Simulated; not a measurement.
# B₂H₂F₄: single points with varied inputs

How do the results and run time of B₂H₂F₄ respond when the settings are drawn wide?

Computed with an electronic-structure code, Gaussian basis. Level: the settings change from run to run.

## Step 1: The geometry

The geometry comes from an earlier relaxation with PBE0-D4 in a triple-zeta def2 set; it is a stationary point, not always the lowest conformer.

8 atoms, charge 0, spin multiplicity 1.

Atoms are counted from 1 here; the program's logs count them from 0.

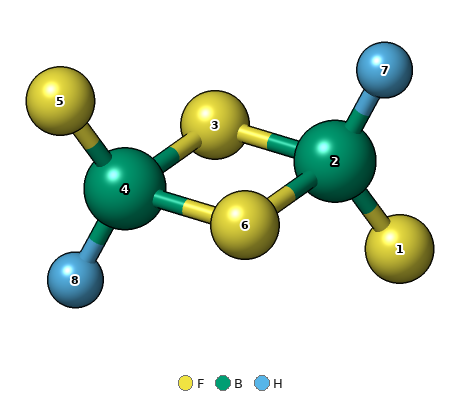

The geometry (fluorine yellow, boron teal, hydrogen blue); atoms are numbered from 1 in the order of the file.

## Step 2: r2SCAN0/def2-mTZVP

Options: multiplicity 3, restricted open-shell orbitals.

Input file in.yaml:

```yaml
crystal:
  periodic: [false, false, false]
  atoms:
    - {symbol: F, position_ang: [1.054885, -1.462216, 1.057741]}
    - {symbol: B, position_ang: [0.988942, -0.304839, 0.428948]}
    - {symbol: F, position_ang: [0.248461, -0.482636, -0.914725]}
    - {symbol: B, position_ang: [-0.988935, 0.304843, -0.428940]}
    - {symbol: F, position_ang: [-1.055012, 1.462195, -1.057766]}
    - {symbol: F, position_ang: [-0.248418, 0.482722, 0.914693]}
    - {symbol: H, position_ang: [1.932211, 0.405936, 0.310323]}
    - {symbol: H, position_ang: [-1.932144, -0.406005, -0.310264]}
basis:
  gaussian: {orbitals: def2-mTZVP}
magnetization: {spin_polarized: false, initial_magnetization: 2}
hamiltonian: {xc: {name: r2SCAN0}}
output: {forces: true}
```

The run is started by

```
dft run in.yaml --threads 4 --pin off --events-out ev --progress --plain --max-ram 10444MiB
```

Output, cut to the lines that bear on the results:

```text
Functional definition: r2SCAN0
  name "r2SCAN0"
  cite "Bursch, Neugebauer, Ehlert & Grimme, J. Chem. Phys. 156, 134105 (2022) doi:10.1063/5.0086040"
  cite "Furness, Kaplan, Ning, Perdew & Sun, J. Phys. Chem. Lett. 11, 8208 (2020) doi:10.1021/acs.jpclett.0c02405"
  cite "Furness, Kaplan, Ning, Perdew & Sun, J. Phys. Chem. Lett. 11, 9248 (2020) doi:10.1021/acs.jpclett.0c03077"
  parent r2scan
[...]
1008 factors; their error is unknown
[...]
mean field -12246.90414878 eV, -450.0654262178 hartree, gradient 2.0e-5 eV, S^2 2.000000; 5 other end points of the search recorded, 0 dependent functions left out
[...]
reference -12246.90416280 eV, -450.0654267332 hartree; 25, 23 occupied and 95, 97 virtual orbitals, 1008 factors
Total energy: -12246.90416280 eV, -450.0654267332 hartree
Atom 0 at     1.054885    -1.462216     1.057741 Å, force     0.694711    -0.726391     0.574446 eV/Å
Atom 1 at     0.988942    -0.304839     0.428948 Å, force    -0.272750    -1.898342     0.915535 eV/Å
Atom 2 at     0.248461    -0.482636    -0.914725 Å, force    -1.123738     0.634923    -0.193084 eV/Å
Atom 3 at    -0.988935     0.304843    -0.428940 Å, force     0.253671     0.680275    -0.286809 eV/Å
Atom 4 at    -1.055012     1.462195    -1.057766 Å, force    -0.171794     0.157034    -0.130075 eV/Å
Atom 5 at    -0.248418     0.482722     0.914693 Å, force    -0.953292     0.288023    -0.851553 eV/Å
Atom 6 at     1.932211     0.405936     0.310323 Å, force     1.824461     1.263962    -0.170791 eV/Å
Atom 7 at    -1.932144    -0.406005    -0.310264 Å, force    -0.251269    -0.399484     0.142332 eV/Å
Dipole moment:     0.033549     0.061652    -0.022996 e Å
```

Run time: 15 s. Hardware: 4 threads of Arm Neoverse V2, shared host; peak memory 0.47 GiB.

Largest force 2.226 eV/Å, dipole 0.35 D.

## Step 3: revPBE/def2-mTZVPP

This run has D3(BJ) with three-body dispersion, high accuracy.

Edit in.yaml of step 2 so:

```diff
@@ -12,5 +12,5 @@
 basis:
-  gaussian: {orbitals: def2-mTZVP}
-magnetization: {spin_polarized: false, initial_magnetization: 2}
-hamiltonian: {xc: {name: r2SCAN0}}
+  gaussian: {orbitals: def2-mTZVPP}
+hamiltonian: {xc: {name: revPBE}, dispersion: d3bjatm}
+accuracy: high
 output: {forces: true}
```

The command is unchanged.

Output, cut to the lines that bear on the results:

```text
Functional definition: revPBE
  name "revPBE"
  cite "Zhang & Yang, Phys. Rev. Lett. 80, 890 (1998) doi:10.1103/PhysRevLett.80.890"
  cite "Perdew, Burke & Ernzerhof, Phys. Rev. Lett. 77, 3865 (1996) doi:10.1103/PhysRevLett.77.3865"
[...]
2994 factors; integrals over basis functions are off by at most 3.6e-9 eV
[...]
mean field -12258.80150233 eV, -450.5026458965 hartree, gradient 7.3e-8 eV, S^2 0.000000; 0 other end points of the search recorded, 0 dependent functions left out
[...]
reference -12258.80150808 eV, -450.5026461078 hartree; 24, 24 occupied and 120, 120 virtual orbitals, 2994 factors
Total energy: -12259.09682114 eV, -450.5134986626 hartree
Atom 0 at     1.054885    -1.462216     1.057741 Å, force     0.132593    -0.776859     0.445969 eV/Å
Atom 1 at     0.988942    -0.304839     0.428948 Å, force     0.467531     0.349303    -0.056191 eV/Å
Atom 2 at     0.248461    -0.482636    -0.914725 Å, force     0.220583    -0.430355    -0.816814 eV/Å
Atom 3 at    -0.988935     0.304843    -0.428940 Å, force    -0.467619    -0.349342     0.056040 eV/Å
Atom 4 at    -1.055012     1.462195    -1.057766 Å, force    -0.132592     0.776837    -0.445918 eV/Å
Atom 5 at    -0.248418     0.482722     0.914693 Å, force    -0.220522     0.430430     0.816876 eV/Å
Atom 6 at     1.932211     0.405936     0.310323 Å, force     0.160493     0.105202    -0.011962 eV/Å
Atom 7 at    -1.932144    -0.406005    -0.310264 Å, force    -0.160467    -0.105217     0.011999 eV/Å
Dipole moment:     0.000025     0.000005     0.000012 e Å
```

It took 4.3 s on 4 threads of Arm Neoverse V2, shared host; peak memory 0.53 GiB.

Largest force 0.949 eV/Å, dipole 0.00 D.

## Step 4: PBE0/6-31++G**

Options: D3(BJ) dispersion, high accuracy.

Edit in.yaml of step 3 so:

```diff
@@ -12,4 +12,4 @@
 basis:
-  gaussian: {orbitals: def2-mTZVPP}
-hamiltonian: {xc: {name: revPBE}, dispersion: d3bjatm}
+  gaussian: {orbitals: "6-31++G**"}
+hamiltonian: {xc: {name: PBE0}, dispersion: d3bj}
 accuracy: high
```

Launched as before.

Output, cut to the lines that bear on the results:

```text
Functional definition: PBE0
  name "PBE0"
  cite "Adamo & Barone, J. Chem. Phys. 110, 6158 (1999) doi:10.1063/1.478522"
  cite "Perdew, Burke & Ernzerhof, Phys. Rev. Lett. 77, 3865 (1996) doi:10.1103/PhysRevLett.77.3865"
  parent pbe
[...]
2635 factors; integrals over basis functions are off by at most 3.2e-9 eV
[...]
mean field -12246.42061613 eV, -450.0476567206 hartree, gradient 3.9e-9 eV, S^2 0.000000; 0 other end points of the search recorded, 0 dependent functions left out
[...]
reference -12246.42062141 eV, -450.0476569149 hartree; 24, 24 occupied and 102, 102 virtual orbitals, 2635 factors
Total energy: -12246.51438104 eV, -450.0511025177 hartree
Atom 0 at     1.054885    -1.462216     1.057741 Å, force     0.012660    -0.314209     0.169262 eV/Å
Atom 1 at     0.988942    -0.304839     0.428948 Å, force     0.256154     0.248695    -0.060694 eV/Å
Atom 2 at     0.248461    -0.482636    -0.914725 Å, force     0.053928    -0.106115    -0.201953 eV/Å
Atom 3 at    -0.988935     0.304843    -0.428940 Å, force    -0.256256    -0.248721     0.060523 eV/Å
Atom 4 at    -1.055012     1.462195    -1.057766 Å, force    -0.012610     0.314207    -0.169204 eV/Å
Atom 5 at    -0.248418     0.482722     0.914693 Å, force    -0.053892     0.106146     0.202037 eV/Å
Atom 6 at     1.932211     0.405936     0.310323 Å, force    -0.006332    -0.006879     0.001863 eV/Å
Atom 7 at    -1.932144    -0.406005    -0.310264 Å, force     0.006349     0.006876    -0.001834 eV/Å
Dipole moment:     0.000028     0.000004     0.000014 e Å
```

Run time: 4.5 s. Hardware: 4 threads of Arm Neoverse V2, shared host; peak memory 0.57 GiB.

Largest force 0.362 eV/Å, dipole 0.00 D.

## Step 5: PBE0-DH/cc-pVTZ-DK

Options: unrestricted orbitals, atoms shaken by 0.03 Å.

Input file in.yaml:

```yaml
crystal:
  periodic: [false, false, false]
  atoms:
    - {symbol: F, position_ang: [0.976643, -1.459933, 1.077683]}
    - {symbol: B, position_ang: [0.937490, -0.332822, 0.440097]}
    - {symbol: F, position_ang: [0.277378, -0.497215, -0.937878]}
    - {symbol: B, position_ang: [-0.986568, 0.271589, -0.455306]}
    - {symbol: F, position_ang: [-1.094305, 1.472124, -1.029037]}
    - {symbol: F, position_ang: [-0.245799, 0.480043, 0.966686]}
    - {symbol: H, position_ang: [1.885851, 0.423848, 0.304344]}
    - {symbol: H, position_ang: [-1.923449, -0.362092, -0.283075]}
basis:
  gaussian: {orbitals: cc-pVTZ-DK}
magnetization: {spin_polarized: true, initial_magnetization: 0}
hamiltonian: {xc: {name: PBE0-DH}}
output: {forces: true}
```

Same command.

Output, cut to the lines that bear on the results:

```text
Functional definition: PBE0-DH
  name "PBE0-DH"
  cite "Brémond & Adamo, J. Chem. Phys. 135, 024106 (2011) doi:10.1063/1.3604569"
  cite "Perdew, Burke & Ernzerhof, Phys. Rev. Lett. 77, 3865 (1996) doi:10.1103/PhysRevLett.77.3865"
[...]
1270 factors; integrals over basis functions are off by at most 1.2e-3 eV
[...]
mean field -12255.40514806 eV, -450.3778321792 hartree, gradient 1.4e-6 eV, S^2 0.000000; 0 other end points of the search recorded, 0 dependent functions left out
6 core orbitals not correlated: weight in the atoms' cores, before any rotation towards them, 1.000 or more for the frozen orbitals, at most 0.000 for the correlated occupied ones
reference -12255.40516618 eV, -450.3778328451 hartree; 18, 18 occupied and 184, 184 virtual orbitals, 1270 factors
second order -39.66437459 eV of doubles, -0.00000000 eV of singles
[...]
Total energy: -12260.36321300 eV, -450.5600377052 hartree
Relativity: scalar
Atom 0 at     0.976643    -1.459933     1.077683 Å, force     0.145968    -0.835567     0.211117 eV/Å
Atom 1 at     0.937490    -0.332822     0.440097 Å, force     0.987389     1.715782     0.069472 eV/Å
Atom 2 at     0.277378    -0.497215    -0.937878 Å, force    -1.081451     0.482783     0.553443 eV/Å
Atom 3 at    -0.986568     0.271589    -0.455306 Å, force     0.786607     1.904477     0.041871 eV/Å
Atom 4 at    -1.094305     1.472124    -1.029037 Å, force     0.413102    -1.147400     0.288423 eV/Å
Atom 5 at    -0.245799     0.480043     0.966686 Å, force    -0.151935    -0.494765    -1.316020 eV/Å
Atom 6 at     1.885851     0.423848     0.304344 Å, force    -0.489990    -0.733207     0.157475 eV/Å
Atom 7 at    -1.923449    -0.362092    -0.283075 Å, force    -0.609691    -0.892103    -0.005781 eV/Å
Dipole moment:    -0.050370    -0.064394    -0.065746 e Å
```

Run time: 15 s. Hardware: 4 threads of Arm Neoverse V2, shared host; peak memory 1.1 GiB.

Largest force 2.061 eV/Å, dipole 0.50 D, ⟨S²⟩ 0.000.

## Step 6: HF/cc-pVDZ

Set apart from the defaults: high accuracy.

Input file in.yaml:

```yaml
crystal:
  periodic: [false, false, false]
  atoms:
    - {symbol: F, position_ang: [1.054885, -1.462216, 1.057741]}
    - {symbol: B, position_ang: [0.988942, -0.304839, 0.428948]}
    - {symbol: F, position_ang: [0.248461, -0.482636, -0.914725]}
    - {symbol: B, position_ang: [-0.988935, 0.304843, -0.428940]}
    - {symbol: F, position_ang: [-1.055012, 1.462195, -1.057766]}
    - {symbol: F, position_ang: [-0.248418, 0.482722, 0.914693]}
    - {symbol: H, position_ang: [1.932211, 0.405936, 0.310323]}
    - {symbol: H, position_ang: [-1.932144, -0.406005, -0.310264]}
basis:
  gaussian: {orbitals: cc-pVDZ}
hamiltonian: {xc: {name: HF}}
accuracy: high
output: {forces: true}
```

Same command.

Output, cut to the lines that bear on the results:

```text
Functional definition: HF
  name "HF"
  cite "Fock, Z. Phys. 61, 126 (1930) doi:10.1007/BF01340294"
  parent pbe
[...]
2135 factors; integrals over basis functions are off by at most 3.3e-9 eV
[...]
mean field -12204.48719300 eV, -448.5066318442 hartree, gradient 1.1e-8 eV, S^2 0.000000; 0 other end points of the search recorded, 0 dependent functions left out
[...]
reference -12204.48719300 eV, -448.5066318442 hartree; 24, 24 occupied and 70, 70 virtual orbitals, 2135 factors
Total energy: -12204.48719300 eV, -448.5066318442 hartree
Atom 0 at     1.054885    -1.462216     1.057741 Å, force    -0.125935    -0.122180     0.030377 eV/Å
Atom 1 at     0.988942    -0.304839     0.428948 Å, force     0.886060     0.065460     0.205830 eV/Å
Atom 2 at     0.248461    -0.482636    -0.914725 Å, force    -0.006875     0.013055     0.024556 eV/Å
Atom 3 at    -0.988935     0.304843    -0.428940 Å, force    -0.886178    -0.065490    -0.206017 eV/Å
Atom 4 at    -1.055012     1.462195    -1.057766 Å, force     0.126006     0.122200    -0.030318 eV/Å
Atom 5 at    -0.248418     0.482722     0.914693 Å, force     0.006903    -0.013044    -0.024459 eV/Å
Atom 6 at     1.932211     0.405936     0.310323 Å, force    -0.108576    -0.034042    -0.011521 eV/Å
Atom 7 at    -1.932144    -0.406005    -0.310264 Å, force     0.108594     0.034042     0.011553 eV/Å
Dipole moment:     0.000031     0.000001     0.000018 e Å
```

Run time: 1.3 s. Hardware: 4 threads of Arm Neoverse V2, shared host.

Largest force 0.912 eV/Å, dipole 0.00 D.

(Continued in part 2 of 2.)
